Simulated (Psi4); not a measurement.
# A workflow on COF2 (carbonyl fluoride)

Aim: a geometry optimisation (PBE/cc-pVTZ), then the harmonic vibrations of COF2 (carbonyl fluoride). 

Program for the calculation: Psi4 1.11.

**Experimental background.**

From NIST CCCBDB, for the gas: dipole moment 0.95 D.

The results are compared with them further down.

### Step 1. The molecule

The species is COF2 (4 atoms), meant as a singlet with charge 0. As SMILES, `O=C(F)F`. The shape is that of a PBE0-D4/def2-TZVP optimisation. The run starts from this shape.

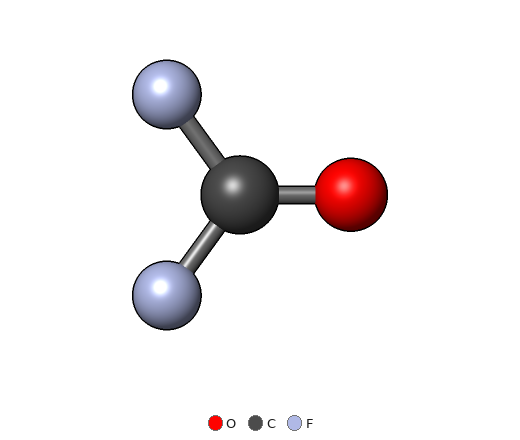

The structure, seen from a chosen angle (oxygen red, carbon dark grey, fluorine light blue).

### Step 2. A geometry optimisation at PBE/cc-pVTZ (density fitting) (run 1)

Input file input.in:

```
memory 1600 mb

molecule molecule1 {
  O     -1.242660    -0.157400     0.153910
  C     -0.091830    -0.011630     0.011370
  F      0.845490    -0.826670     0.424670
  F      0.488990     0.995700    -0.589960
  symmetry c1
}

set basis cc-pVTZ
set geom_maxiter 60

opt('pbe')
```

The run is started by

```sh
$ psi4 -i input.in -o input.out -n 1
```

input.out:

```text
Psi4 1.11 release

gradient() will perform analytic gradient computation.

   => Loading Basis Set <=

    Name: CC-PVTZ
    Role: ORBITAL
    Keyword: BASIS

         ---------------------------------------------------------
                                   SCF
                              RKS Reference
                        1 Threads,   1525 MiB Core
         ---------------------------------------------------------

  ==> Geometry <==

    Molecular point group: c1
    Full point group: C1

    Geometry (in Angstrom), charge = 0, multiplicity = 1:

       Center              X                  Y                   Z               Mass
    ------------   -----------------  -----------------  -----------------  -----------------
         O           -1.308952989314    -0.165797121905     0.162123587127    15.994914619570
         C           -0.158122989314    -0.020027121905     0.019583587127    12.000000000000
         F            0.779197010686    -0.835067121905     0.432883587127    18.998403162730
         F            0.422697010686     0.987302878095    -0.581746412873    18.998403162730

  Running in c1 symmetry.

  Rotational constants: A =      0.39634  B =      0.39454  C =      0.19772 [cm^-1]
  Rotational constants: A =  11881.87358  B =  11828.01929  C =   5927.44264 [MHz]
  Nuclear repulsion =  120.136422940772235

  Charge       = 0
  Multiplicity = 1
  Electrons    = 32
  Nalpha       = 16
  Nbeta        = 16

  ==> Algorithm <==

  SCF Algorithm Type is DF.
  DIIS enabled.
  MOM disabled.
  Fractional occupation disabled.
  Guess Type is SAD.
  Energy threshold   = 1.00e-08
  Density threshold  = 1.00e-08
  Integral threshold = 1.00e-12

  ==> Primary Basis <==

  Basis Set: CC-PVTZ
    Blend: CC-PVTZ
    Number of shells: 40
    Number of basis functions: 120
    Number of Cartesian functions: 140
    Spherical Harmonics?: true
    Max angular momentum: 3

  ==> DFT Potential <==

   => LibXC <=

    Version 7.1.2

   => Composite Functional: PBE <=

    PBE GGA Exchange-Correlation Functional

    Deriv               =              1
    GGA                 =           TRUE
    Meta                =          FALSE

    Exchange Hybrid     =          FALSE
    MP2 Hybrid          =          FALSE

   => Exchange Functionals <=

    1.0000     XC_GGA_X_PBE

   => Correlation Functionals <=

    1.0000     XC_GGA_C_PBE

   => LibXC Density Thresholds  <==

    XC_GGA_C_PBE:  1.00E-12
    XC_GGA_X_PBE:  1.00E-15

   => Molecular Quadrature <=

    Radial Scheme          =       TREUTLER
    Pruning Scheme         =           NONE
    Nuclear Scheme         =       TREUTLER

    Blocking Scheme        =         OCTREE
    BS radius alpha        =              1
    Pruning alpha          =              1
    Radial Points          =             75
    Spherical Points       =            302
    Total Points           =          87045
    Total Blocks           =            710
    Max Points             =            255
    Max Functions          =            120
    Weights Tolerance      =       1.00E-15

   => Loading Basis Set <=

    Name: (CC-PVTZ AUX)
    Role: JKFIT
    Keyword: DF_BASIS_SCF

  ==> Integral Setup <==

  DFHelper Memory: AOs need 0.038 GiB; user supplied 0.867 GiB.
  SCF_SUBTYPE=INCORE selected. In-core MEM_DF algorithm will be used.
  Using in-core AOs.

  ==> MemDFJK: Density-Fitted J/K Matrices <==

    J tasked:                   Yes
    K tasked:                    No
    wK tasked:                   No
    Memory [MiB]:               888
    Algorithm:                 Core
    Schwarz Cutoff:           1E-12
    Mask sparsity (%):       0.0000
    Fitting Condition:        1E-10

   => Auxiliary Basis Set <=

  Basis Set: (CC-PVTZ AUX)
    Blend: CC-PVTZ-JKFIT
    Number of shells: 100
    Number of basis functions: 316
    Number of Cartesian functions: 384
    Spherical Harmonics?: true
    Max angular momentum: 4

  Cached 100.0% of DFT collocation blocks in 0.250 [GiB].

  Minimum eigenvalue in the overlap matrix is 3.1620695187E-03.
  Reciprocal condition number of the overlap matrix is 6.7290648148E-04.
    Using symmetric orthogonalization.

  ==> Pre-Iterations <==

  SCF Guess: Superposition of Atomic Densities via on-the-fly atomic UHF (no occupation information).

   -------------------------
    Irrep   Nso     Nmo
   -------------------------
     A        120     120
   -------------------------
    Total     120     120
   -------------------------

  ==> Iterations <==

                           Total Energy        Delta E     RMS |[F,P]|

   @DF-RKS iter SAD:  -312.66359922986697   -3.12664e+02   0.00000e+00
   @DF-RKS iter   1:  -312.66362353975637   -2.43099e-05   6.15579e-03 ADIIS/DIIS
   @DF-RKS iter   2:  -311.79186034135847    8.71763e-01   1.34649e-02 ADIIS/DIIS
   @DF-RKS iter   3:  -312.80343423378793   -1.01157e+00   2.69799e-03 ADIIS/DIIS
   @DF-RKS iter   4:  -312.83711466404691   -3.36804e-02   8.26671e-04 ADIIS/DIIS
   @DF-RKS iter   5:  -312.83894005222282   -1.82539e-03   3.99837e-04 ADIIS/DIIS
   @DF-RKS iter   6:  -312.83971897911653   -7.78927e-04   4.25869e-05 DIIS
   @DF-RKS iter   7:  -312.83972974301088   -1.07639e-05   3.68613e-06 DIIS
   @DF-RKS iter   8:  -312.83972980576056   -6.27497e-08   5.33752e-07 DIIS
   @DF-RKS iter   9:  -312.83972980688941   -1.12885e-09   6.04311e-08 DIIS
   @DF-RKS iter  10:  -312.83972980690254   -1.31308e-11   2.81569e-08 DIIS
   @DF-RKS iter  11:  -312.83972980690589   -3.35376e-12   1.48086e-08 DIIS
   @DF-RKS iter  12:  -312.83972980690618   -2.84217e-13   8.10067e-10 DIIS
  Energy and wave function converged.

  ==> Post-Iterations <==

[... 23 lines left out ...]
    Final Occupation by Irrep:
[... 11 lines left out ...]
    Two-Electron Energy =                 272.6372282153453170
[... 3 lines left out ...]
    Total Energy =                       -312.8397298069061776
[... 89 lines left out ...]
    Weights Tolerance      =       1.00E-15
[... 54 lines left out ...]
	  Convergence Criteria     1.00e-06 *    3.00e-04 *             o    1.20e-03 *             o~
[... 137 lines left out ...]
   @DF-RKS iter   1:  -312.84058301977069   -3.41069e-02   2.51391e-04 ADIIS/DIIS
[... 3 lines left out ...]
   @DF-RKS iter   5:  -312.84093441005689   -4.04897e-06   4.41613e-06 DIIS
[... 3 lines left out ...]
  Energy and wave function converged.
[... 17 lines left out ...]
    One-Electron Energy =                -668.0675661449789686
[... 3 lines left out ...]
    VV10 Nonlocal Energy =                  0.0000000000000000
[... 17 lines left out ...]
 Dipole Z            :         -0.1945550            0.1429712           -0.0515838
[... 94 lines left out ...]
	   Step    Total Energy     Delta E     Max Force     RMS Force      Max Disp      RMS Disp
[... 96 lines left out ...]
   @DF-RKS iter   0:  -312.83550574054794   -3.12836e+02   1.14238e-04
[... 3 lines left out ...]
   @DF-RKS iter   4:  -312.84096816647883   -5.19968e-07   3.15836e-06 DIIS
[... 3 lines left out ...]
   @DF-RKS iter   8:  -312.84096821963118   -4.20641e-12   2.05024e-09 DIIS
[... 17 lines left out ...]
    Nuclear Repulsion Energy =            118.4222243798189140
[... 3 lines left out ...]
    Empirical Dispersion Energy =           0.0000000000000000
[... 17 lines left out ...]
 Dipole Y            :          0.1981410           -0.1468122            0.0513288
[... 90 lines left out ...]
	Measures of convergence in internal coordinates in au.
[... 93 lines left out ...]
                           Total Energy        Delta E     RMS |[F,P]|
[... 4 lines left out ...]
   @DF-RKS iter   3:  -312.84093134181103   -2.60588e-05   2.50943e-06 DIIS
[... 3 lines left out ...]
   @DF-RKS iter   7:  -312.84093136712238   -4.04725e-11   1.07202e-08 DIIS
[... 14 lines left out ...]
  @DF-RKS Final Energy:  -312.84093136712295
[... 6 lines left out ...]
    DFT Exchange-Correlation Energy =     -34.5731665910506436
[... 17 lines left out ...]
 Dipole X            :          1.5620460           -1.1587614            0.4032846
[... 89 lines left out ...]
	                                 ==> Convergence Check <==
[... 75 lines left out ...]
    Weights Tolerance      =       1.00E-15
[... 23 lines left out ...]
   @DF-RKS iter   2:  -312.84084535353298    1.02692e-04   1.51157e-04 ADIIS/DIIS
[... 3 lines left out ...]
   @DF-RKS iter   6:  -312.84096250416815   -7.48173e-10   8.42836e-08 DIIS
[... 9 lines left out ...]
    Final Occupation by Irrep:
[... 11 lines left out ...]
    Two-Electron Energy =                 270.8886884698396216
[... 3 lines left out ...]
    Total Energy =                       -312.8409625042091875
[... 58 lines left out ...]
    Weights Tolerance      =       1.00E-15
[... 54 lines left out ...]
	  Convergence Criteria     1.00e-06 *    3.00e-04 *             o    1.20e-03 *             o
[... 89 lines left out ...]
   @DF-RKS iter   1:  -312.84096134912551    8.54407e-04   4.08865e-05 DIIS
[... 3 lines left out ...]
   @DF-RKS iter   5:  -312.84097109787820   -6.35437e-08   3.74570e-07 DIIS
[... 3 lines left out ...]
  Energy and wave function converged.
[... 11 lines left out ...]
       1A    -24.332966     2A    -24.332965     3A    -18.803171
       4A    -10.133355     5A     -1.227893     6A     -1.161606
       7A     -1.021667     8A     -0.629218     9A     -0.562147
      10A     -0.513938    11A     -0.483120    12A     -0.419543
      13A     -0.417243    14A     -0.399004    15A     -0.358582
      16A     -0.309737

    Virtual:

      17A     -0.064531    18A      0.017817    19A      0.166563
      20A      0.191308    21A      0.231394    22A      0.233706
      23A      0.247572    24A      0.441672    25A      0.517759
[... 31 lines of this table left out ...]
     119A     11.046434   120A     12.494468

    Final Occupation by Irrep:
              A
    DOCC [    16 ]
    NA   [    16 ]
    NB   [    16 ]

  @DF-RKS Final Energy:  -312.84097109859096

   => Energetics <=

    Nuclear Repulsion Energy =            118.3842315985000795
    One-Electron Energy =                -667.5733064799222802
    Two-Electron Energy =                 270.9212061287183815
    DFT Exchange-Correlation Energy =     -34.5731023458870936
    Empirical Dispersion Energy =           0.0000000000000000
    VV10 Nonlocal Energy =                  0.0000000000000000
    Total Energy =                       -312.8409710985909555

Computation Completed

Properties will be evaluated at   0.000000,   0.000000,   0.000000 [a0]

Properties computed using the SCF density matrix

 Multipole Moments:

 ------------------------------------------------------------------------------------
     Multipole            Electronic (a.u.)      Nuclear  (a.u.)        Total (a.u.)
 ------------------------------------------------------------------------------------

 L = 1.  Multiply by 2.5417464519 to convert [e a0] to [Debye]
 Dipole X            :          1.5606511           -1.1591021            0.4015490
 Dipole Y            :          0.1976479           -0.1468266            0.0508213
 Dipole Z            :         -0.1933543            0.1435456           -0.0498088
 Magnitude           :                                                    0.4078055

 ------------------------------------------------------------------------------------

	total time  =          3 seconds =       0.05 minutes

         ------------------------------------------------------------
                                   SCF GRAD
         ------------------------------------------------------------

  ==> Geometry <==

    Molecular point group: c1
    Full point group: C1

    Geometry (in Angstrom), charge = 0, multiplicity = 1:

       Center              X                  Y                   Z               Mass
    ------------   -----------------  -----------------  -----------------  -----------------
         O           -1.328161939694    -0.168217933622     0.164525498632    15.994914619570
         C           -0.164252528761    -0.020838423787     0.020283445015    12.000000000000
         F            0.791741198249    -0.846689000032     0.438832176652    18.998403162730
         F            0.430196612664     1.001475302124    -0.590159244455    18.998403162730

  Nuclear repulsion =  118.384231598500079

   => Molecular Quadrature <=

    Radial Scheme          =       TREUTLER
    Pruning Scheme         =           NONE
    Nuclear Scheme         =       TREUTLER

    Blocking Scheme        =         OCTREE
    BS radius alpha        =              1
    Pruning alpha          =              1
    Radial Points          =             75
    Spherical Points       =            302
    Total Points           =          87060
    Total Blocks           =            713
    Max Points             =            255
    Max Functions          =            120
    Weights Tolerance      =       1.00E-15

  -Total Gradient:
     Atom            X                  Y                   Z
    ------   -----------------  -----------------  -----------------
       1        0.000080657766     0.000016661606     0.000001635279
       2       -0.000014038218    -0.000017816755    -0.000027471449
       3        0.000111364892    -0.000007497626     0.000010049901
       4        0.000101176966     0.000044088744    -0.000018666528

	total time  =          2 seconds =       0.03 minutes

    			-----------------------------------------

    			 OPTKING 3.0: for geometry optimizations

    			        with contributions from

    			-----------------------------------------

	                            ===> Fragment 1 <==

	 Z (Atomic Numbers)          Masses                          Geom
	       8.000000            15.994915         -2.50986232 -0.31788582  0.31090813
	       6.000000            12.000000         -0.31039229 -0.03937891  0.03833016
	       9.000000            18.998403          1.49617403 -1.60001032  0.82927263
	       9.000000            18.998403          0.81295378  1.89251404 -1.11523934

	 - Coordinate -           - BOHR/RAD -       - ANG/DEG -
	 R(1,2)           =         2.233726           1.182037
	 R(2,3)           =         2.514924           1.330840
	 R(2,4)           =         2.514923           1.330840
[... 5 lines of this table left out ...]
	 O(4,2,1,3)       =         0.000215           0.012331

	        --- Internal Coordinate Step in ANG or DEG, aJ/ANG or AJ/DEG ---
	-------------------------------------------------------------------------------
	           Coordinate      Previous         Force          Change          New
	           ----------      --------        ------          ------        ------
	               R(1,2)       1.18204        0.00009        0.00002       1.18205
	               R(2,3)       1.33084       -0.00038       -0.00006       1.33078
	               R(2,4)       1.33084       -0.00038       -0.00006       1.33078
[... 5 lines of this table left out ...]
	           O(4,2,1,3)       0.01233       -0.00000       -0.01235      -0.00002
	-------------------------------------------------------------------------------

	                                 ==> Convergence Check <==

	Measures of convergence in internal coordinates in au.

	Criteria marked as inactive (o), active & met (*), and active & unmet ( ).

	----------------------------------------------------------------------------------------------
	   Step    Total Energy     Delta E     Max Force     RMS Force      Max Disp      RMS Disp
	----------------------------------------------------------------------------------------------
	  Convergence Criteria     1.00e-06 *    3.00e-04 *             o    1.20e-03 *             o
	----------------------------------------------------------------------------------------------
	     6    -312.84097110   -8.59e-06      4.59e-05 *    2.38e-05 o    2.15e-04 *    1.37e-04 o  ~
	----------------------------------------------------------------------------------------------

Next Geometry in Ang
	Fragment 1 (Ang)

	    O  -1.3281323598  -0.1682266739   0.1644993682
	    C  -0.1642013859  -0.0208007187   0.0203333184
	    F   0.7916988876  -0.8466935391   0.4388147693
	    F   0.4301582006   1.0014508763  -0.5901655800

    Final optimized geometry and variables:
    Molecular point group: c1
    Full point group: C1

    Geometry (in Angstrom), charge = 0, multiplicity = 1:

    O           -1.328161939694    -0.168217933622     0.164525498632
    C           -0.164252528761    -0.020838423787     0.020283445015
    F            0.791741198249    -0.846689000032     0.438832176652
    F            0.430196612664     1.001475302124    -0.590159244455

    Psi4 run time: 0:00:32.12

[set-up sections that repeat, and orbital energies of the middle runs, are left out above]
```

On the terminal:

```text
Optimizer: Optimization complete!
```

Run time: 34 s. Hardware: 1 thread of AMD EPYC 7R13 (Zen 3), shared host; peak memory 0.57 GiB.

The path in brief:

```tsv
step	energy from the first frame kept (eV)	largest force (eV/Å)
0	0.0000	1.5913
1	-0.0328	0.2042
2	-0.0337	0.1104
3	-0.0327	0.2099
4	-0.0335	0.1688
5	-0.0338	0.0058
```

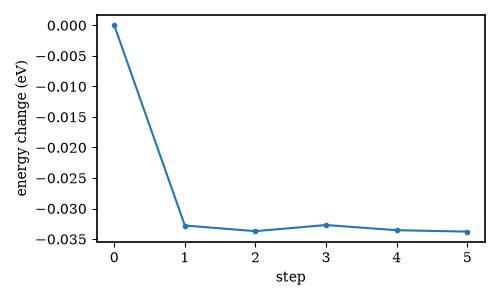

Energy along the run.

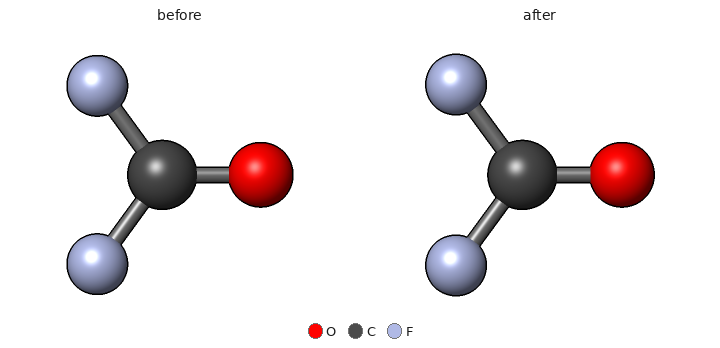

Before and after, at one scale.

After the run. Bond lengths: O1–C2 1.182 Å, C2–F3 1.331 Å, C2–F4 1.331 Å. Angles: O1–C2–F3 126.3°, O1–C2–F4 126.3°, F3–C2–F4 107.5°.

(Part 1 of 2 ends here.)
